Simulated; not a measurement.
## Lattice dynamics of BP (F-43m)

Wanted: phonon frequencies of BP (F-43m) and what follows from them.

Program: an electronic-structure code. Level of theory: DFT PBE, scalar-relativistic, plane waves, PAW. Results are calculated unless marked as measured.

Experimental background.

“Thermal expansion coefficients of high thermal conducting BAs and BP materials” (2019, arxiv:1906.04101) reports for BP, zinc blende, by single-crystal XRD (Mo K-alpha) (metal-flux-grown single crystal, 100 K): lattice constant a (cubic a at 100 K) 4.5383 ± 0.0008 Å.

“Boron phosphide under pressure: in situ study by Raman scattering and X-ray diffraction” (2015, arxiv:1505.05714) reports for BP, zinc blende, by Raman scattering, 514.5 nm, backscattering (synthetic BP; powder or crystal not specified, 300 K): Raman mode (TO at Gamma (T2), ambient spectrum) 794 cm⁻¹ [very weak band; the pressure fit in the same paper quotes about 797 cm-1].

### 1. Starting point

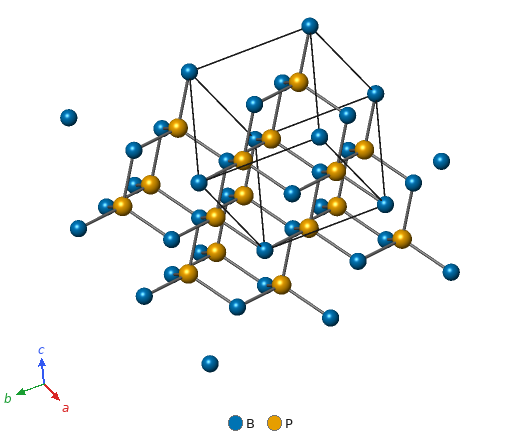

The starting structure, seen from a free direction (boron blue, phosphorus orange). 2×2×1 cells are drawn. This picture shows the conventional cell, with its axes. Bonds to atoms that aren't drawn are left out. Some periodic images of atoms are drawn too.

### 2. Relaxation

Harmonic phonons are second derivatives at a point where the forces vanish, and they are wanted at zero stress, so atoms and cell are relaxed first.

input.yaml

```yaml
crystal:
  lattice:
    - [0.0, 2.269, 2.269]
    - [2.269, 0.0, 2.269]
    - [2.269, 2.269, 0.0]
  atoms:
    - { symbol: B, position: [0.0, 0.0, 0.0] }
    - { symbol: P, position: [0.25, 0.25, 0.25] }
kpoints:
  mp_grid: { grid: [10, 10, 10] }
hamiltonian:
  xc: pbe
scf:
  occupations: { method: gaussian, width: 0.02 }
output:
  forces: true
  stress: true
  eigenvalues: true
  write_density: true
  write_potential: true
  elf: true
  volumetric_format: npy
relax:
  adjacent_minimum: "off"
  f_tol: 0.005
  max_steps: 80
  cell: { stress_tol: 0.05 }
```

Launch:

```console
> dft run input.yaml --threads 4 --pin off --max-ram 7168MiB --backend cpu --events-out ev --progress --plain --runs-dir out
```

Numbers of over 12 decimals in the logs are rounded to 6 here.

What it wrote:

```text
Engine: dft, aarch64-unknown-linux-gnu
Pseudopotentials: kind: paw
Pseudopotential: B, paw, valence charge 3, recommended cutoff 420 eV (normal), B.paw
Pseudopotential: P, paw, valence charge 5, recommended cutoff 420 eV (normal), P.paw
Functional definition: PBE
  parameter kappa = 0.804
  parameter beta = 0.066725
  exchange = pbe_x(kappa = kappa, mu = beta*pi^2/3)
  correlation = pbe_c(beta = beta)
Crystal: 2 atoms, lattice volume = 23.363 Å³
Basis set: ecut = 420 eV, 459 PW (Γ), exchange–correlation on 48×48×48 points (8 copies of the dense FFT grid, shifted against one another)
Bands: 8, of which v1, the nominal top of the filled ones, is band 4 counted from 1 (3 counted from 0)
Symmetry: 24 space group operations
Space group: F-43m (ITA 216), of the structure as read, at distance tolerance 2.9e-5 Å
k-points: 47 of 1000 (time reversal used)
Non-local potential: B, projectors of the file, l = 0: 2, l = 1: 2, l = 2: 1
Non-local potential: P, projectors of the file, l = 0: 2, l = 1: 2, l = 2: 2
PAW form: soft (Blöchl's): semilocal exchange-correlation on the pseudo side does not see the compensation charge
PAW one-centre angular grid: B, 110 points (default); XC on 64 Gauss nodes
PAW one-centre angular grid: P, 110 points (default); XC on 64 Gauss nodes
Initial density: superposition of atomic densities (neutral atoms: chi_scale 0, normalization atom), corrected by the library's trained network
Initial wavefunctions: pseudopotential atomic-orbital guess
Functional: x = pbe(κ = 0.804, μ = 0.219515), c = pbe(β = 0.066725)
SCF iter   1: F=—  HF=-912.446354 eV  |F-HF|=—  |Δ(HF+E_count)|=         —  Δρ=1.57e-3  dr2=5.16e-4  ethr=1.77e-3  ⟨swp⟩=6.1  Hψ=3514  notcnv=0
preconditioner: auto → none  [insulator: Δε(μ)=1.239 eV  Ē_g=12.799 eV  σ=0.020 eV  W_gap=1.00  n_scr=0 (ndim 8)  ℏωp=21.7 eV  f_vac=0.000  D(μ)=0.00/eV (n_scr^D=0)  ε∞_Penn≈3.9]
SCF iter   2: F=—  HF=-912.446468 eV  |F-HF|=—  |Δ(HF+E_count)|=   1.14e-4  Δρ=8.78e-4  dr2=1.77e-4  ethr=6.45e-6  ⟨swp⟩=2.1  Hψ=992  notcnv=0
SCF iter   3: F=—  HF=-912.446434 eV  |F-HF|=—  |Δ(HF+E_count)|=   3.40e-5  Δρ=4.11e-4  dr2=1.87e-5  ethr=2.21e-6  ⟨swp⟩=2.0  Hψ=531  notcnv=0
SCF iter   4: F=—  HF=-912.446455 eV  |F-HF|=—  |Δ(HF+E_count)|=   2.11e-5  Δρ=1.34e-4  dr2=5.27e-6  ethr=2.34e-7  ⟨swp⟩=2.0  Hψ=564  notcnv=0
SCF iter   5: F=—  HF=-912.446453 eV  |F-HF|=—  |Δ(HF+E_count)|=   1.32e-6  Δρ=3.84e-5  dr2=4.35e-7  ethr=6.59e-8  ⟨swp⟩=2.0  Hψ=527  notcnv=0
SCF iter   6: F=-912.446453 eV  HF=-912.446453 eV  |F-HF|=2.65e-8  |Δ(HF+E_count)|=   1.12e-7  Δρ=1.11e-5  dr2=3.68e-8  ethr=1.25e-9  ⟨swp⟩=9.1  Hψ=2599  notcnv=0
SCF 1 converged in 6 iterations: F = -912.446453 eV  dr2 = 3.68e-8
  greatest PAW one-centre occupation: 0.774 electrons in one spin orbital (limit 2), on the P atom at site 1 (counted from 0), in its partial waves of l = 0
relax step   1: F+E_penalty+E_count = -912.44645324 eV  Δ(F+E_penalty+E_count) = +0.000e0 eV  max|allowed force component| = 3.978e-16 eV/Å  Δτ_max = 0.0000 Å  P = +1.132 GPa  Ω = 23.363 Å³  (6 SCF iters, dr2 threshold 1.00e-7 eV, accepted)
Crystal: 2 atoms, lattice volume = 23.452 Å³
Initial density: handed on by an earlier stage of this run
Initial wavefunctions: those handed on with the density
iter 1 solved again at ethr=1.73e-6 eV; its pass at ethr=3.10e-3 eV (dr2=1.38e-4 eV) is discarded
SCF iter   1: F=—  HF=-912.446877 eV  |F-HF|=—  |Δ(HF+E_count)|=         —  Δρ=6.70e-4  dr2=1.40e-4  ethr=1.73e-6  ⟨swp⟩=1.6  Hψ=3414  notcnv=0
preconditioner: auto → none  [insulator: Δε(μ)=1.244 eV  Ē_g=12.771 eV  σ=0.020 eV  W_gap=1.00  n_scr=0 (ndim 8)  ℏωp=21.7 eV  f_vac=0.000  D(μ)=0.00/eV (n_scr^D=0)  ε∞_Penn≈3.9]
SCF iter   2: F=—  HF=-912.446834 eV  |F-HF|=—  |Δ(HF+E_count)|=   4.30e-5  Δρ=1.59e-4  dr2=6.99e-6  ethr=1.73e-6  ⟨swp⟩=2.4  Hψ=554  notcnv=0
SCF iter   3: F=—  HF=-912.446832 eV  |F-HF|=—  |Δ(HF+E_count)|=   1.69e-6  Δρ=5.69e-5  dr2=8.41e-7  ethr=8.74e-8  ⟨swp⟩=2.0  Hψ=565  notcnv=0
SCF iter   4: F=-912.446832 eV  HF=-912.446832 eV  |F-HF|=1.27e-8  |Δ(HF+E_count)|=   2.57e-8  Δρ=9.93e-6  dr2=1.30e-8  ethr=2.50e-9  ⟨swp⟩=10.4  Hψ=2822  notcnv=0
SCF 2 converged in 4 iterations: F = -912.446832 eV  dr2 = 1.30e-8
relax step   2: F+E_penalty+E_count = -912.44683208 eV  Δ(F+E_penalty+E_count) = -3.788e-4 eV  max|allowed force component| = 7.864e-17 eV/Å  Δτ_max = 0.0000 Å  P = +0.501 GPa  Ω = 23.452 Å³  energy of the carried Pulay correction = -7.241e-5 eV  (4 SCF iters, dr2 threshold 2.00e-7 eV, accepted)
Crystal: 2 atoms, lattice volume = 23.523 Å³
iter 1 solved again at ethr=1.06e-6 eV; its pass at ethr=3.10e-3 eV (dr2=8.49e-5 eV) is discarded
SCF iter   1: F=—  HF=-912.446913 eV  |F-HF|=—  |Δ(HF+E_count)|=         —  Δρ=5.24e-4  dr2=8.62e-5  ethr=1.06e-6  ⟨swp⟩=1.8  Hψ=3425  notcnv=0
preconditioner: auto → none  [insulator: Δε(μ)=1.249 eV  Ē_g=12.749 eV  σ=0.020 eV  W_gap=1.00  n_scr=0 (ndim 8)  ℏωp=21.7 eV  f_vac=0.000  D(μ)=0.00/eV (n_scr^D=0)  ε∞_Penn≈3.9]
SCF iter   2: F=—  HF=-912.446887 eV  |F-HF|=—  |Δ(HF+E_count)|=   2.58e-5  Δρ=1.27e-4  dr2=4.47e-6  ethr=1.06e-6  ⟨swp⟩=2.3  Hψ=546  notcnv=0
SCF iter   3: F=—  HF=-912.446886 eV  |F-HF|=—  |Δ(HF+E_count)|=   9.84e-7  Δρ=4.61e-5  dr2=5.50e-7  ethr=5.59e-8  ⟨swp⟩=2.0  Hψ=565  notcnv=0
SCF iter   4: F=-912.446886 eV  HF=-912.446886 eV  |F-HF|=9.55e-9  |Δ(HF+E_count)|=   1.20e-8  Δρ=8.36e-6  dr2=9.26e-9  ethr=2.50e-9  ⟨swp⟩=10.2  Hψ=2765  notcnv=0
SCF 3 converged in 4 iterations: F = -912.446886 eV  dr2 = 9.26e-9
relax step   3: F+E_penalty+E_count = -912.44688649 eV  Δ(F+E_penalty+E_count) = -5.441e-5 eV  max|allowed force component| = 1.989e-16 eV/Å  Δτ_max = 0.0000 Å  P = +0.006 GPa  Ω = 23.523 Å³  energy of the carried Pulay correction = -1.300e-4 eV  (4 SCF iters, dr2 threshold 2.00e-7 eV, accepted)
Initial wavefunctions: pseudopotential atomic-orbital guess (no wavefunctions were taken with the density)
iter 1 solved again at ethr=1.38e-6 eV; its pass at ethr=3.10e-3 eV (dr2=1.11e-4 eV) is discarded
SCF iter   1: F=—  HF=-912.447005 eV  |F-HF|=—  |Δ(HF+E_count)|=         —  Δρ=1.59e-5  dr2=1.43e-8  ethr=1.38e-6  ⟨swp⟩=2.4  Hψ=4565  notcnv=0
eigensolver tolerance schedule: the retry pair's looser diagonalisation over-reported the residual by 7726.87 of it (diagonalisation noise at an unbounded share of the residual, at the tolerance the schedule requests for it); recorded, not acted on — ethr = c·dr2/N_el stays at c = 1.0e-1
preconditioner: auto → none  [insulator: Δε(μ)=1.253 eV  Ē_g=12.749 eV  σ=0.020 eV  W_gap=1.00  n_scr=0 (ndim 8)  ℏωp=21.7 eV  f_vac=0.000  D(μ)=0.00/eV (n_scr^D=0)  ε∞_Penn≈3.9]
SCF iter   2: F=—  HF=-912.447007 eV  |F-HF|=—  |Δ(HF+E_count)|=   2.05e-6  Δρ=8.10e-6  dr2=3.86e-9  ethr=1.79e-10  ⟨swp⟩=2.9  Hψ=672  notcnv=0
SCF iter   3: F=—  HF=-912.447007 eV  |F-HF|=—  |Δ(HF+E_count)|=   1.19e-8  Δρ=9.12e-7  dr2=1.66e-10  ethr=4.83e-11  ⟨swp⟩=2.0  Hψ=555  notcnv=0
SCF iter   4: F=-912.447007 eV  HF=-912.447007 eV  |F-HF|=3.75e-12  |Δ(HF+E_count)|=  6.14e-12  Δρ=2.89e-7  dr2=1.50e-11  ethr=1.00e-12  ⟨swp⟩=6.8  Hψ=1988  notcnv=0
SCF 4 converged in 4 iterations: F = -912.447007 eV  dr2 = 1.50e-11
relax step   4: F+E_penalty+E_count = -912.44700691 eV  Δ(F+E_penalty+E_count) = -1.204e-4 eV  max|allowed force component| = 1.804e-16 eV/Å  Δτ_max = 0.0000 Å  P = +0.013 GPa  Ω = 23.523 Å³  stress off target by 1.34e-2 GPa  SCF on the basis re-selected at this cell (its energy is not comparable with the rows above)  (4 SCF iters)
basis re-selected at this cell: Δ(F+E_penalty+E_count) = -1.204e-4 eV, ΔP = +0.007 GPa vs the last step (what re-selecting the basis moved, of the pressure what is left beyond the Pulay correction that the steps carried, after the strain that the cell walked since its last selection, with what the two solves' SCF thresholds leave and, on support functions, any second-order correction that the steps lacked; it is no m [...]
SCF converged after 4 iterations
Free energy (F): -912.447007 eV
Harris-Foulkes:  -912.447007 eV  (|F-HF|=3.75e-12)
Internal energy: -912.447007 eV  (E = F + TS)
E sigma→0 (E₀):  -912.447007 eV
Fermi energy:    9.797781 eV
--- Per-component energies (eV) ---
  E_band       = 21.651100
  E_kinetic    = 121.358617
  E_local      = -68.390830  (includes V_loc(G=0)·N_el)
  E_nonlocal   = 44.982513
  E_hartree    = 17.138278
  E_xc         = -94.745149
  E_vxc        = -100.383023  (∫ρ·V_xc dr)
  E_paw        = -647.945678  (= ΣΔE_a)
  E_vpaw       = -10.192721  (= ΣTr[D̂ρ^β])
  E_aug_tail   = 0.000000  (compensation charges beyond the density's cutoff)
  E_ewald      = -284.844758
  E_smearing   = -0.000000  (= −TS)
  E_closure    = -0.000000  (closes the sum)
  Σ components = -912.447007   (vs F -912.447007, Δ=0.00e0)
--- Forces (eV/Å), atoms counted from 1 ---
  atom   1  B      0.00000000     0.00000000    -0.00000000
  atom   2  P     -0.00000000    -0.00000000     0.00000000
  max |Σ_I F_I| component: 1.20e-16 eV/Å
--- Stress (GPa, compression-positive) ---
        0.013438      -0.000000      -0.000000
       -0.000000       0.013438       0.000000
       -0.000000       0.000000       0.013438
  P = ⅓ Tr σ = 0.0134 GPa (0.134 kbar)
--- Band table (eV; the first three rows and the last of 47) ---
  k-point 0: bands = ["-6.2246", "9.1716", "9.1716", "9.1716", "12.5657", "12.5657", "12.5657", "16.4399"]
  k-point 1: bands = ["-6.0455", "7.8764", "8.8792", "8.8792", "12.9698", "12.9698", "12.9919", "16.9683"]
  k-point 2: bands = ["-5.5153", "5.5459", "8.3237", "8.3237", "13.1745", "13.6841", "13.6841", "18.1606"]
  k-point 46: bands = ["-1.1668", "1.0761", "3.6828", "3.8529", "13.7737", "14.5628", "17.3584", "17.8015"]
--- Relaxed structure (3 steps of the walk, 3 accepted, 1 SCFs on fresh bases) ---
  F+E_penalty+E_count = -912.44700691 eV   max|allowed force component| = 1.804e-16 eV/Å   (the final SCF, on the basis selected at the relaxed cell)
  cell:  # Å, volume = 23.5228 Å³
    - [0, 2.274152, 2.274152]
    - [2.274152, 0, 2.274152]
    - [2.274152, 2.274152, 0]
  atoms:
    - { symbol: B, position: [0, 0, 0] }
    - { symbol: P, position: [0.25, 0.25, 0.25] }
```

Run time: 1.4 s. Hardware: 4 threads of Arm Neoverse V2, shared host; peak memory 0.29 GiB.

Relaxation path:

| step | energy less that of the first step (eV) | largest force component (eV/Å) | pressure (GPa) | volume (Å³) |
| --- | --- | --- | --- | --- |
| 1 | 0.0000 | 0.0000 | 1.13 | 23.36 |
| 2 | -0.0004 | 0.0000 | 0.50 | 23.45 |
| 3 | -0.0004 | 0.0000 | 0.01 | 23.52 |
| 4* | -0.0006 | 0.0000 | 0.01 | 23.52 |

Relaxation steps marked * repeat the geometry before them on a plane-wave basis chosen anew for their cell, so energy and pressure can jump there.

The run keeps the 24 symmetry operations that it works with, so distortions that break them were not tested.

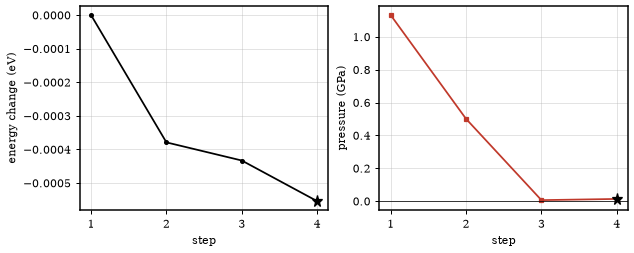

Energy and pressure along the relaxation. Stars mark steps on a basis chosen anew.

| conventional cell, symmetrised | before | after | change |
| --- | --- | --- | --- |
| a (Å) | 4.538 | 4.548 | +0.2 % |
| b (Å) | 4.538 | 4.548 | +0.2 % |
| c (Å) | 4.538 | 4.548 | +0.2 % |
| volume (Å³/atom) | 11.68 | 11.76 | +0.7 % |

The relaxed structure:

```xyz
2
Lattice="0.0000 2.2742 2.2742 2.2742 0.0000 2.2742 2.2742 2.2742 0.0000" Properties=species:S:1:pos:R:3 pbc="T T T"
B     0.0000    0.0000    0.0000
P     1.1371    1.1371    1.1371
```

Numbers from this step:

```
pressure           : 0.01344 GPa
gap on the k-mesh  : 1.253 eV
volume per atom    : 11.76 Å³
direct gap on mesh : 3.394 eV
```

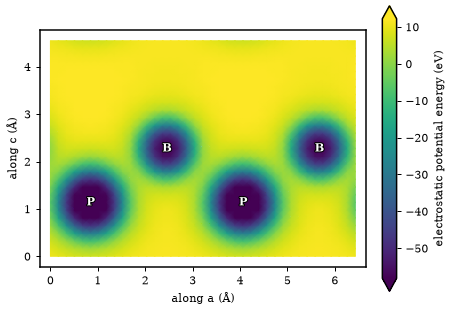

Electrostatic potential energy in the ac plane of a cell with a along [110], b along [-110] and c along [001] of the cube at fractional y = 0.500, with atoms of B and P within 0.2 Å of it. With pseudopotentials it is smooth inside the atoms' cores, unlike the true potential. The map starts off the cell's origin, so that atoms lie inside it.

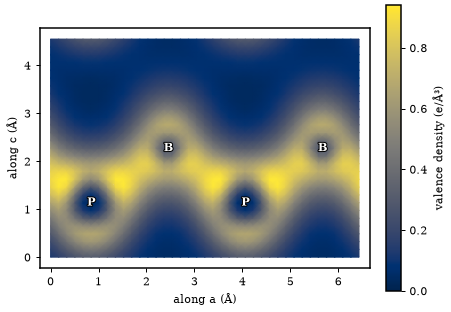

Valence density in the ac plane of a cell with a along [110], b along [-110] and c along [001] of the cube at fractional y = 0.500, with atoms of B and P within 0.2 Å of it. It is the smooth field of the valence electrons, not physical close to the nuclei. The map starts off the cell's origin, so that atoms lie inside it.

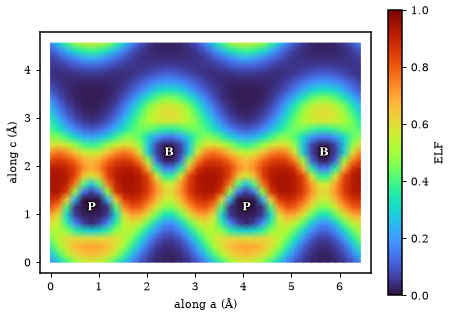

ELF in the ac plane of a cell with a along [110], b along [-110] and c along [001] of the cube at fractional y = 0.500, with atoms of B and P within 0.2 Å of it. It is the smooth field of the valence electrons, not physical close to the nuclei. The map starts off the cell's origin, so that atoms lie inside it.

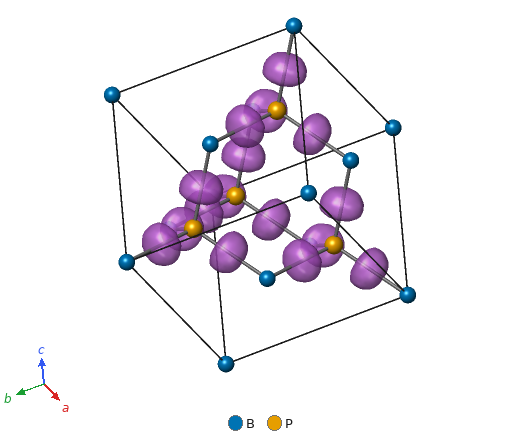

Surface of ELF = 0.85. Bonds to atoms that aren't drawn are left out.

In this step the volume went from 11.68 to 11.76 Å³/atom.

### 3. Tight relaxation

Phonons need a cell at rest on their own settings, so the relaxation is repeated with tight tolerances on forces and stress on the k mesh and occupations of the first response run.

input.yaml

```yaml
crystal:
  lattice:
    - [0.0, 2.2741519201, 2.2741519201]
    - [2.2741519201, 0.0, 2.2741519201]
    - [2.2741519201, 2.2741519201, 0.0]
  atoms:
    - { symbol: B, position: [0.0, 0.0, 0.0] }
    - { symbol: P, position: [0.25, 0.25, 0.25] }
kpoints:
  mp_grid: { grid: [10, 10, 10] }
hamiltonian:
  xc: pbe
scf:
  occupations: { method: fixed }
output:
  forces: true
  stress: true
  eigenvalues: true
relax:
  adjacent_minimum: "off"
  f_tol: 0.001
  max_steps: 60
  cell: { stress_tol: 0.01 }
```

What it wrote:

```text
[...]
Crystal: 2 atoms, lattice volume = 23.523 Å³
Basis set: ecut = 420 eV, 459 PW (Γ), exchange–correlation on 48×48×48 points (8 copies of the dense FFT grid, shifted against one another)
Bands: 8, of which v1, the nominal top of the filled ones, is band 4 counted from 1 (3 counted from 0)
Symmetry: 24 space group operations
[...]
k-points: 47 of 1000 (time reversal used)
[...]
P = ⅓ Tr σ = 0.0052 GPa (0.052 kbar)
--- Band table (eV; the first three rows and the last of 47) ---
[...]
--- Relaxed structure (2 steps of the walk, 2 accepted, 1 SCFs on fresh bases) ---
[...]
cell:  # Å, volume = 23.5240 Å³
    - [0, 2.274191, 2.274191]
    - [2.274191, 0, 2.274191]
    - [2.274191, 2.274191, 0]
  atoms:
    - { symbol: B, position: [0, 0, 0] }
    - { symbol: P, position: [0.250000, 0.250000, 0.250000] }
[key lines of the parts left out:]
SCF converged after 7 iterations
Free energy (F): -912.447006 eV
Fermi energy:    9.170946 eV
```

It took 1.1 s on 4 threads; peak memory 0.28 GiB; 3.5 s of CPU time.

Little changed from the start: no atom moved by 0.005 Å and no cell edge by 0.1 %.

Numbers from this step:

| Item | Value |
| --- | --- |
| pressure | 0.005193 GPa |

The forces vanish by symmetry and the pressure is 0.005 GPa, within the tolerances set. The cell now holds 11.76 Å³/atom.

[end of part 1 of 2]

[Logs are printed without paths, hosts, clocks, repeated set-up lines and the standing remarks that a program may print on its own settings, such as how far it seeks lower states.]

[Hosts, paths, dates, database ids (printed as entryN), source tags and the programs' standing remarks are cut or masked in the printed files.]
